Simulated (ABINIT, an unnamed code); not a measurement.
# RbBr (Pm-3m): the gap against temperature, part 2 of 5

Aim: how phonons shift the band gap of RbBr (Pm-3m), at zero temperature and above.

ABINIT 10.8.3; DFT LDA, scalar-relativistic, plane waves, PseudoDojo norm-conserving pseudopotentials.

So far, gap on the k-mesh (eV): step 4 (empty bands) 4.11. The relaxed cell has a = 3.968 Å (conventional setting).

**6. Phonons on a q mesh**

Linear response treats each wavevector of the 2×2×2 mesh in the unit cell; the first-order potentials are kept for the electron-phonon matrix elements.

Contents of dfpt_q.abi:

```
ndtset 3

# wavevectors
qpt1 0.5 0.0 0.0
qpt2 0.5 0.5 0.0
qpt3 0.5 0.5 0.5

# displacements
getwfk_filepath "gso_WFK"
getwfq_filepath "gso_WFK"
kptopt 3
nqpt 1
rfphon 1
rfatpol 1 2
rfdir 1 1 1
tolvrs 1.0d-10
prtwf 0
prtpot 1

# basis, mesh and filling
ecut 18.0
ngkpt 6 6 6
nshiftk 1
shiftk 0.0 0.0 0.0
istwfk *1
occopt 1
nband 8
nstep 100
diemac 9.0
prtebands 0
prtgsr 0
useylm 1

# cell and atoms
acell 7.498645358 7.498645358 7.498645358
rprim 
    1.0 0.0 0.0
    0.0 1.0 0.0
    0.0 0.0 1.0
ntypat 2
znucl 37 35
natom 2
typat 1 2
xred 
    0.0 0.0 0.0
    0.5 0.5 0.5
pp_dirpath "./pseudo"
pseudos "Rb.upf, Br.upf"
```

Started as:

```console
> OMP_NUM_THREADS=1 mpirun -n 2 abinit dfpt_q.abi > dfpt_q.log
```

Numbers of over 12 decimals in the logs are rounded to 6 here.

dfpt_q.abo, the main output file:

```text
[banners, grids, parts of the stress and lines that vanish by symmetry left out]
- input  file    -> dfpt_q.abi
- output file    -> dfpt_q.abo
- root for input  files -> dfpt_qi
[...]
DATASET    1 : space group Pm -3 m (#221); Bravais cP (primitive cubic)
[...]
nfft =       27000          nkpt =         216
[...]
DATASET    2 : space group Pm -3 m (#221); Bravais cP (primitive cubic)
[...]
nfft =       27000          nkpt =         216
[...]
DATASET    3 : space group Pm -3 m (#221); Bravais cP (primitive cubic)
[...]
nfft =       27000          nkpt =         216
[...]
== DATASET  1 ==================================================================
[...]
cutoff_energies: {ecut:  18.0, pawecutdg:  -1.0, }
[...]
Perturbation : displacement of atom   1   along direction   1
[...]
-ETOT  1   2.464076     -1.215E+03 3.205E+00 5.947E+02
 ETOT  2   1.972197     -4.919E-01 2.523E-03 3.218E+01
 ETOT  3   1.963115     -9.082E-03 4.986E-05 3.362E+01
 ETOT  4   1.959026     -4.089E-03 2.216E-06 4.423E+00
 ETOT  5   1.957965     -1.061E-03 1.682E-06 4.982E-03
[...]
At SCF step   10       vres2   =  5.15E-11 < tolvrs=  1.00E-10 =>converged.
[...]
Perturbation : displacement of atom   1   along direction   2
[...]
-ETOT  1   1.005102     -1.060E+03 3.174E+00 1.412E+01
[...]
At SCF step    8       vres2   =  6.80E-11 < tolvrs=  1.00E-10 =>converged.
[...]
Perturbation : displacement of atom   2   along direction   1
[...]
-ETOT  1   3.200425     -5.720E+02 1.294E+00 8.070E+03
[...]
At SCF step   10       vres2   =  4.62E-11 < tolvrs=  1.00E-10 =>converged.
[...]
Perturbation : displacement of atom   2   along direction   2
[...]
-ETOT  1  0.945697     -4.793E+02 1.149E+00 1.924E+02
[...]
At SCF step    8       vres2   =  3.13E-11 < tolvrs=  1.00E-10 =>converged.
[...]
Phonon wavevector (reduced coordinates) :  0.50000  0.00000  0.00000
 Phonon energies in Hartree :
[...]
Phonon frequencies in cm-1    :
-  5.748746E+01  5.748746E+01  6.466843E+01  6.466843E+01  1.037582E+02
-  1.042573E+02
[...]
== DATASET  2 ==================================================================
[...]
cutoff_energies: {ecut:  18.0, pawecutdg:  -1.0, }
[...]
Perturbation : displacement of atom   1   along direction   1
[...]
-ETOT  1   1.894425     -1.140E+03 3.218E+00 4.658E+02
[...]
Perturbation : displacement of atom   1   along direction   3
[...]
-ETOT  1  0.944872     -1.054E+03 3.161E+00 1.710E+01
[...]
Perturbation : displacement of atom   2   along direction   1
[...]
-ETOT  1   2.015766     -5.274E+02 1.249E+00 1.516E+03
[...]
Perturbation : displacement of atom   2   along direction   3
[...]
-ETOT  1  0.795763     -4.761E+02 1.117E+00 1.283E+02
[...]
Phonon wavevector (reduced coordinates) :  0.50000  0.50000  0.00000
 Phonon energies in Hartree :
[...]
Phonon frequencies in cm-1    :
-  5.345808E+01  5.855455E+01  6.458534E+01  6.458534E+01  1.045656E+02
-  1.045656E+02
[...]
== DATASET  3 ==================================================================
[...]
cutoff_energies: {ecut:  18.0, pawecutdg:  -1.0, }
[...]
Perturbation : displacement of atom   1   along direction   1
[...]
-ETOT  1   1.654493     -1.112E+03 3.213E+00 1.823E+01
[...]
At SCF step    9       vres2   =  3.65E-11 < tolvrs=  1.00E-10 =>converged.
[...]
Perturbation : displacement of atom   2   along direction   1
[...]
-ETOT  1   1.850936     -5.101E+02 1.236E+00 7.545E+02
[...]
ETOT  7   1.425405     -6.065E-09 2.871E-11 1.058E-08
 ETOT  8   1.425405     -5.059E-12 1.189E-13 4.244E-11
 At SCF step    8       vres2   =  4.24E-11 < tolvrs=  1.00E-10 =>converged.
[...]
Phonon wavevector (reduced coordinates) :  0.50000  0.50000  0.50000
 Phonon energies in Hartree :
[...]
Phonon frequencies in cm-1    :
-  7.957191E+01  7.957191E+01  7.957191E+01  9.156010E+01  9.156010E+01
-  9.156010E+01
[...]
strten2     0.0000000000E+00  0.0000000000E+00  0.0000000000E+00
           strten3     0.0000000000E+00  0.0000000000E+00  0.0000000000E+00
================================================================================
```

This step gave:

| Quantity | Value |
| --- | --- |
| lowest mode on the q mesh (acoustic ones at the zone centre apart) | 53.46 cm⁻¹ |

Frequencies (cm⁻¹) before the sum rule at the irreducible wavevectors but Γ, which is solved apart; negative means imaginary. Frequencies by wavevector:

```
q (fractions)  star  mode 1  mode 2  mode 3  mode 4  mode 5  mode 6
      0.5 0 0     3   57.49   57.49   64.67   64.67   103.8   104.3
    0.5 0.5 0     3   53.46   58.55   64.59   64.59   104.6   104.6
  0.5 0.5 0.5     1   79.57   79.57   79.57   91.56   91.56   91.56
```

**7. Interpolated phonon bands**

anaddb transforms the dynamical matrices to force constants, with the dipole-dipole part treated apart, and back along the path; points of the mesh come back as solved, but for the sum rule and, in polar crystals, the LO-TO term at Γ; the rest is interpolation.

Contents of anaddb.abi:

```
ddb_filepath "all_DDB"
output_file "anaddb.abo"
outdata_prefix "anaddb"
ifcflag 1
ngqpt 2 2 2
nqshft 1
q1shft 0.0 0.0 0.0
asr 1
chneut 1
dipdip 1
dipquad 0
quadquad 0
enunit 0
eivec 0
nph1l 62
qph1l 
    0.0 5.0d-06 0.0 1.0
    0.0 0.05 0.0 1.0
    0.0 0.1 0.0 1.0
    0.0 0.15 0.0 1.0
    0.0 0.2 0.0 1.0
    0.0 0.25 0.0 1.0
    0.0 0.3 0.0 1.0
    0.0 0.35 0.0 1.0
    0.0 0.4 0.0 1.0
    0.0 0.45 0.0 1.0
    0.0 0.5 0.0 1.0
    0.05 0.5 0.0 1.0
    0.1 0.5 0.0 1.0
    0.15 0.5 0.0 1.0
    0.2 0.5 0.0 1.0
    0.25 0.5 0.0 1.0
    0.3 0.5 0.0 1.0
    0.35 0.5 0.0 1.0
    0.4 0.5 0.0 1.0
    0.45 0.5 0.0 1.0
    0.5 0.5 0.0 1.0
    0.45 0.45 0.0 1.0
    0.4 0.4 0.0 1.0
    0.35 0.35 0.0 1.0
    0.3 0.3 0.0 1.0
    0.25 0.25 0.0 1.0
    0.2 0.2 0.0 1.0
    0.15 0.15 0.0 1.0
    0.1 0.1 0.0 1.0
    0.05 0.05 0.0 1.0
    5.0d-06 5.0d-06 5.0d-06 1.0
    0.05 0.05 0.05 1.0
    0.1 0.1 0.1 1.0
    0.15 0.15 0.15 1.0
    0.2 0.2 0.2 1.0
    0.25 0.25 0.25 1.0
    0.3 0.3 0.3 1.0
    0.35 0.35 0.35 1.0
    0.4 0.4 0.4 1.0
    0.45 0.45 0.45 1.0
    0.5 0.5 0.5 1.0
    0.45 0.5 0.45 1.0
    0.4 0.5 0.4 1.0
    0.35 0.5 0.35 1.0
    0.3 0.5 0.3 1.0
    0.25 0.5 0.25 1.0
    0.2 0.5 0.2 1.0
    0.15 0.5 0.15 1.0
    0.1 0.5 0.1 1.0
    0.05 0.5 0.05 1.0
    0.0 0.5 0.0 1.0
    0.5 0.5 0.5 1.0
    0.5 0.5 0.45 1.0
    0.5 0.5 0.4 1.0
    0.5 0.5 0.35 1.0
    0.5 0.5 0.3 1.0
    0.5 0.5 0.25 1.0
    0.5 0.5 0.2 1.0
    0.5 0.5 0.15 1.0
    0.5 0.5 0.1 1.0
    0.5 0.5 0.05 1.0
    0.5 0.5 0.0 1.0
```

Contents of mrgddb.in:

```
all_DDB
merged
4
dfpt_gammao_DS2_DDB
dfpt_qo_DS1_DDB
dfpt_qo_DS2_DDB
dfpt_qo_DS3_DDB
```

Started as:

```console
> mrgddb < mrgddb.in > mrgddb.log
> OMP_NUM_THREADS=1 anaddb anaddb.abi > anaddb.log
```

anaddb.abo, the main output file:

```text
[banners, grids, parts of the stress and lines that vanish by symmetry left out]
-outvars_anaddb: echo values of input variables ----------------------

 Flags :
[...]
Dielectric Tensor and Effective Charges
[...]
Effective charge tensors after
[...]
Phonon wavevector (reduced coordinates) :  0.00000  0.00001  0.00000
 Phonon energies in Hartree :
[...]
Phonon frequencies in cm-1    :
-  0.000000E+00  0.000000E+00  0.000000E+00  8.833039E+01  8.833039E+01
-  1.300711E+02
[...]
Phonon wavevector (reduced coordinates) :  0.00000  0.05000  0.00000
 Phonon energies in Hartree :
[...]
Phonon frequencies in cm-1    :
-  6.585984E+00  6.585984E+00  1.276257E+01  8.804024E+01  8.804024E+01
-  1.298892E+02
[...]
Phonon wavevector (reduced coordinates) :  0.00000  0.10000  0.00000
 Phonon energies in Hartree :
[...]
Phonon frequencies in cm-1    :
-  1.314212E+01  1.314212E+01  2.535856E+01  8.717298E+01  8.717298E+01
-  1.293306E+02
[...]
Phonon wavevector (reduced coordinates) :  0.00000  0.15000  0.00000
 Phonon energies in Hartree :
[...]
Phonon frequencies in cm-1    :
-  1.963743E+01  1.963743E+01  3.762677E+01  8.573831E+01  8.573831E+01
-  1.283586E+02
[...]
Phonon wavevector (reduced coordinates) :  0.00000  0.20000  0.00000
 Phonon energies in Hartree :
[...]
Phonon frequencies in cm-1    :
-  2.603870E+01  2.603870E+01  4.941641E+01  8.375253E+01  8.375253E+01
-  1.269156E+02
[...]
Phonon wavevector (reduced coordinates) :  0.00000  0.25000  0.00000
 Phonon energies in Hartree :
[...]
Phonon frequencies in cm-1    :
-  3.230895E+01  3.230895E+01  6.059184E+01  8.123913E+01  8.123913E+01
-  1.249284E+02
  Phonon wavevector (reduced coordinates) :  0.00000  0.30000  0.00000
 Phonon energies in Hartree :
[...]
Phonon frequencies in cm-1    :
-  3.840492E+01  3.840492E+01  7.103654E+01  7.823072E+01  7.823072E+01
-  1.223147E+02
  Phonon wavevector (reduced coordinates) :  0.00000  0.35000  0.00000
 Phonon energies in Hartree :
[...]
Phonon frequencies in cm-1    :
-  4.427021E+01  4.427021E+01  7.477531E+01  7.477531E+01  8.065634E+01
-  1.189902E+02
  Phonon wavevector (reduced coordinates) :  0.00000  0.40000  0.00000
 Phonon energies in Hartree :
[...]
Phonon frequencies in cm-1    :
-  4.981030E+01  4.981030E+01  7.096107E+01  7.096107E+01  8.938164E+01
-  1.148751E+02
  Phonon wavevector (reduced coordinates) :  0.00000  0.45000  0.00000
 Phonon energies in Hartree :
[...]
Phonon frequencies in cm-1    :
-  5.475409E+01  5.475409E+01  6.705458E+01  6.705458E+01  9.716796E+01
-  1.099015E+02
  Phonon wavevector (reduced coordinates) :  0.00000  0.50000  0.00000
 Phonon energies in Hartree :
[...]
Phonon frequencies in cm-1    :
-  5.748635E+01  5.748635E+01  6.466839E+01  6.466839E+01  1.037576E+02
-  1.042573E+02
  Phonon wavevector (reduced coordinates) :  0.05000  0.50000  0.00000
 Phonon energies in Hartree :
[...]
Phonon frequencies in cm-1    :
-  5.739099E+01  5.816859E+01  6.452556E+01  6.538873E+01  1.033275E+02
-  1.039842E+02
  Phonon wavevector (reduced coordinates) :  0.10000  0.50000  0.00000
 Phonon energies in Hartree :
[...]
Phonon frequencies in cm-1    :
-  5.711338E+01  5.999566E+01  6.410930E+01  6.730318E+01  1.021552E+02
-  1.032523E+02
  Phonon wavevector (reduced coordinates) :  0.15000  0.50000  0.00000
 Phonon energies in Hartree :
[...]
Phonon frequencies in cm-1    :
-  5.667839E+01  6.239568E+01  6.345562E+01  6.973140E+01  1.006116E+02
-  1.023134E+02
[...]
-  7.769147E+01  7.804176E+01  7.896247E+01  9.076036E+01  9.246597E+01
-  9.287522E+01
  Phonon wavevector (reduced coordinates) :  0.40000  0.50000  0.40000
 Phonon energies in Hartree :
[...]
Phonon frequencies in cm-1    :
-  7.380793E+01  7.483307E+01  7.721080E+01  8.846814E+01  9.406181E+01
-  9.524292E+01
  Phonon wavevector (reduced coordinates) :  0.35000  0.50000  0.35000
 Phonon energies in Hartree :
[...]
Phonon frequencies in cm-1    :
-  6.984872E+01  7.176396E+01  7.452849E+01  8.498904E+01  9.520967E+01
-  9.721137E+01
  Phonon wavevector (reduced coordinates) :  0.30000  0.50000  0.30000
 Phonon energies in Hartree :
[...]
Phonon frequencies in cm-1    :
-  6.673153E+01  6.985774E+01  7.123579E+01  8.078159E+01  9.570252E+01
-  9.845666E+01
  Phonon wavevector (reduced coordinates) :  0.25000  0.50000  0.25000
 Phonon energies in Hartree :
[...]
Phonon frequencies in cm-1    :
-  6.469016E+01  6.771340E+01  6.927898E+01  7.638227E+01  9.590114E+01
-  9.917511E+01
  Phonon wavevector (reduced coordinates) :  0.20000  0.50000  0.20000
 Phonon energies in Hartree :
[...]
Phonon frequencies in cm-1    :
-  6.329495E+01  6.434407E+01  6.923005E+01  7.230807E+01  9.654535E+01
-  9.984345E+01
  Phonon wavevector (reduced coordinates) :  0.15000  0.50000  0.15000
 Phonon energies in Hartree :
[...]
Phonon frequencies in cm-1    :
[...]
Phonon wavevector (reduced coordinates) :  0.50000  0.50000  0.05000
 Phonon energies in Hartree :
[...]
Phonon frequencies in cm-1    :
-  5.426571E+01  5.959984E+01  6.479427E+01  6.479427E+01  1.043794E+02
-  1.043794E+02
  Phonon wavevector (reduced coordinates) :  0.50000  0.50000  0.00000
 Phonon energies in Hartree :
[...]
Phonon frequencies in cm-1    :
-  5.345689E+01  5.855451E+01  6.458472E+01  6.458472E+01  1.045653E+02
-  1.045653E+02
-
```

Read from the output:

- lowest frequency on the path: 0 cm⁻¹

Anaddb, dipole-dipole term. Phonon branches along the path, in cm⁻¹:

```
    point  branch 1  branch 2  branch 3  branch 4  branch 5  branch 6
        Γ         0         0         0        88        88       130
        X        58        58        65        65       104       104
        M        54        59        65        65       105       105
        Γ         0         0         0        88        88       130
        R        80        80        80        92        92        92
        X        58        58        65        65       104       104
jump to R        80        80        80        92        92        92
        M        54        59        65        65       105       105
```

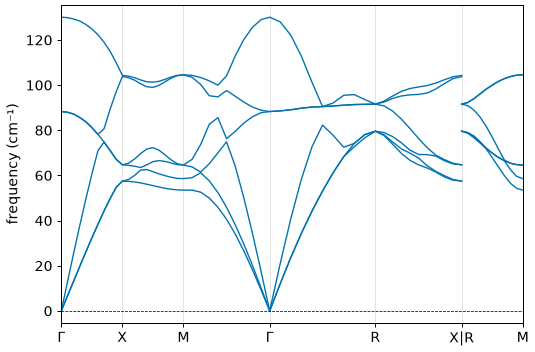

Phonon branches along the path.

All branches are real along the path.

**8. Density of states**

Sums over the zone need many more wavevectors than were solved, so the interpolation is sampled on a dense mesh.

Contents of anaddb.abi:

```
ddb_filepath "all_DDB"
output_file "anaddb.abo"
outdata_prefix "anaddb"
ifcflag 1
ngqpt 2 2 2
nqshft 1
q1shft 0.0 0.0 0.0
asr 1
chneut 1
dipdip 1
dipquad 0
quadquad 0
prtdos 2
ng2qpt 11 11 11
dosdeltae 4.5563e-06
ntemper 11
temperinc 100.0
tempermin 0.0
```

Started as:

```console
> OMP_NUM_THREADS=1 anaddb anaddb.abi > anaddb.log
```

anaddb.abo, the main output file:

```text
-outvars_anaddb: echo values of input variables ----------------------

 Flags :
     ifcflag         1
 Miscellaneous information :
         asr         1
 Interatomic Force Constants Inputs :
      dipdip         1
     dipquad         0
    quadquad         0
      ifcana         0
      ifcout         0
 Description of grid 1 :
        brav         1
       ngqpt         2         2         2
      nqshft         1
      q1shft
                     0.00000000E+00  0.00000000E+00  0.00000000E+00
 Phonon DOS information :
   dosdeltae  4.55630000E-06
    dossmear  4.55633525E-06
 Description of grid 2 (Fourier interp. or BZ sampling):
      ng2qpt        11        11        11
      ngrids         4
      q2shft         0.00000000E+00  0.00000000E+00  0.00000000E+00

================================================================================

 read the DDB information and perform some checks

  ==== Info on the Cryst% object ====
 Real(R)+Recip(G) space primitive vectors, cartesian coordinates (Bohr,Bohr^-1):
 R(1)=  7.4986454  0.0000000  0.0000000  G(1)=  0.1333574  0.0000000  0.0000000
 R(2)=  0.0000000  7.4986454  0.0000000  G(2)=  0.0000000  0.1333574  0.0000000
 R(3)=  0.0000000  0.0000000  7.4986454  G(3)=  0.0000000  0.0000000  0.1333574
 Unit cell volume ucvol=  4.2164645E+02 bohr^3
 Angles (23,13,12)=  9.00000000E+01  9.00000000E+01  9.00000000E+01 degrees
 Time-reversal symmetry is present
 Reduced atomic positions [iatom, xred, symbol]:
    1)    0.0000000  0.0000000  0.0000000  Rb
    2)    0.5000000  0.5000000  0.5000000  Br

 DDB file with 4 blocks has been read.

================================================================================

 Dielectric Tensor and Effective Charges

 anaddb : Zero the imaginary part of the Dynamical Matrix at Gamma,
   and impose the ASR on the effective charges

 The violation of the charge neutrality conditions
 by the effective charges is as follows :
    atom        electric field
 displacement     direction
       1               1       -0.004854        0.000000
       1               2        0.000000        0.000000
       1               3        0.000000        0.000000
       2               1        0.000000        0.000000
       2               2       -0.004854        0.000000
       2               3        0.000000        0.000000
       3               1        0.000000        0.000000
       3               2        0.000000        0.000000
       3               3       -0.004854        0.000000

 Effective charge tensors after
 imposition of the charge neutrality (if requested by user),
 and eventual restriction to some part :
   atom    displacement
         1         1    1.231930E+00    0.000000E+00    0.000000E+00
         1         2    0.000000E+00    1.231930E+00    0.000000E+00
         1         3    0.000000E+00    0.000000E+00    1.231930E+00
         2         1   -1.231930E+00    0.000000E+00    0.000000E+00
         2         2    0.000000E+00   -1.231930E+00    0.000000E+00
         2         3    0.000000E+00    0.000000E+00   -1.231930E+00
 Now, the imaginary part of the dynamical matrix is zeroed

================================================================================

 Calculation of the interatomic forces

       Homogeneous q point set in the B.Z.
 Grid q points  :        8
  1)   0.00000000E+00  0.00000000E+00  0.00000000E+00
  2)   5.00000000E-01  0.00000000E+00  0.00000000E+00
  3)   0.00000000E+00  5.00000000E-01  0.00000000E+00
  4)   5.00000000E-01  5.00000000E-01  0.00000000E+00
  5)   0.00000000E+00  0.00000000E+00  5.00000000E-01
  6)   5.00000000E-01  0.00000000E+00  5.00000000E-01
  7)   0.00000000E+00  5.00000000E-01  5.00000000E-01
  8)   5.00000000E-01  5.00000000E-01  5.00000000E-01

 The interatomic forces have been obtained

================================================================================

 Calculation of phonon density of states

 Average speed of sound partial sums:     0.9190575920E-03 (at units)
-                                   =           2.0106 [km/s]

 Debye frequency from partial sums:     0.4777238268E-03 (Ha)
-                                 =     0.3143271782E+01 (THz)
-Debye temperature from partial sums:     0.1508532533E+03 (K)

 Average speed of sound:     0.8744474807E-03 (at units)
-                      =           1.9130 [km/s]

 Debye frequency from DOS:     0.4545356030E-03 (Ha)
-                        =     0.2990700599E+01 (THz)
-Debye temperature from DOS:     0.1435309913E+03 (K)

-
```

This step gave:

- share of modes beyond 3i cm⁻¹ on the dense interpolated mesh: 0
- zero-point energy per atom: 14.07 meV
- heat capacity at 300 K: 24.65 J/(mol atoms K)
- vibrational entropy at 300 K: 51.47 J/(mol atoms K)

The phonon density of states has structure finer than the step of the table below, so its rows give means over 10 cm⁻¹, whole bins alone (the curve runs from -30 to 135 cm⁻¹). Peaks (cm⁻¹: height): 55.0: 0.122, 64.0: 0.151, 71.0: 0.142, 81.0: 0.0954, 96.0: 0.170, 102.0: 0.156.

Tetrahedra. Phonon density of states against wavenumber; means over each step:

```
wavenumber (cm⁻¹)  phonon density of states (1/cm⁻¹/cell)
              -10                                       0
                0                                  2.6e-5
               10                                  8.0e-4
               20                                 0.00436
               30                                  0.0116
               40                                  0.0245
               50                                  0.0567
               60                                  0.0947
               70                                   0.124
               80                                  0.0839
               90                                  0.0675
              100                                   0.111
              110                                  0.0211
              120                                 0.00992
              130                                 0.00137
```

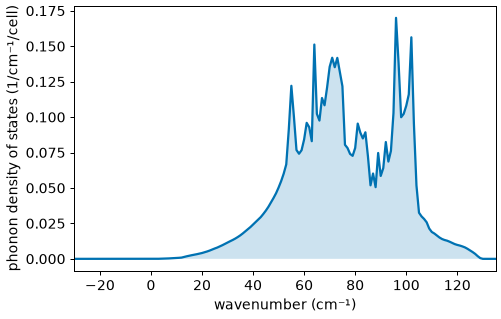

Phonon density of states against wavenumber.

Harmonic thermodynamic functions per atom, summed over the density of states scaled to three modes an atom; melting is ignored. Thermodynamic functions:

```
T (K)  F_vib (meV/atom)  S (J/mol-atom/K)  C_V (J/mol-atom/K)
    0             14.07                 0                   0
   50              12.1             11.21               16.97
  100              2.41             25.19                22.5
  200            -33.04             41.54                24.3
  300            -81.57             51.47               24.65
  400            -138.8             58.58               24.78
  500            -202.5             64.12               24.84
  600            -271.3             68.65               24.87
  700            -344.5             72.49               24.89
  800            -421.4             75.81                24.9
  900            -501.5             78.74               24.91
 1000            -584.5             81.37               24.92
```

At 300 K the heat capacity has reached 99 % of the Dulong-Petit value.

(Continued in part 3 of 5.)

[Host names and launcher messages were left out of these logs when they were recorded.]

[Logs are printed without paths, hosts, clocks, repeated set-up lines and the standing remarks that a program may print on its own settings, such as how far it seeks lower states.]

[Hosts, paths, dates, database ids (printed as entryN), source tags and the programs' standing remarks are cut or masked in the printed files.]
